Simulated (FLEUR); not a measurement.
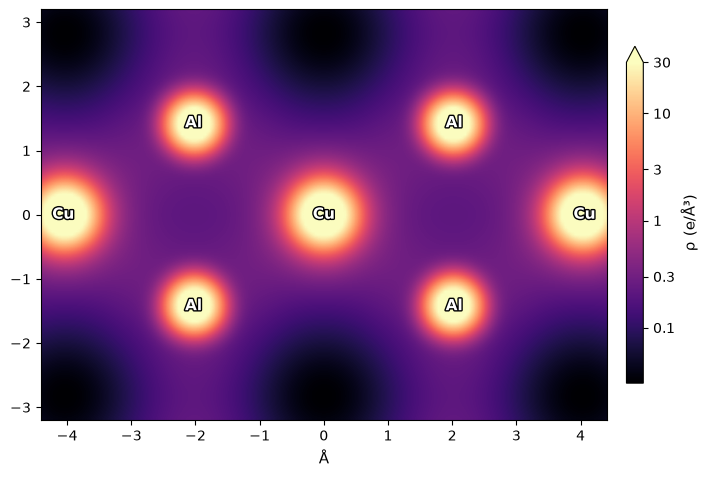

Figure. Al₂Cu. Total electron density on the (100) plane of the conventional cell.

Space group I4/mmm; a structure from a database of computed crystals, not necessarily the ambient phase.

Computed with Kohn-Sham DFT of a periodic cell, PBEsol, all-electron (FLEUR MaX-R8.1 (later development tree)).

The calculation treats all electrons.

What does the map show?

Answer. Atoms in the plane: Cu and Al.
Al–Cu (2.48 Å): ρ is about 0.32 e/Å³ halfway.
Between the atoms the lowest density in this plane is 0.03 e/Å³.

Time and hardware: the PBEsol single point behind this (3 atoms in its input) took 5 min of wall time on one thread of Arm Neoverse V2. The host was shared with other jobs.
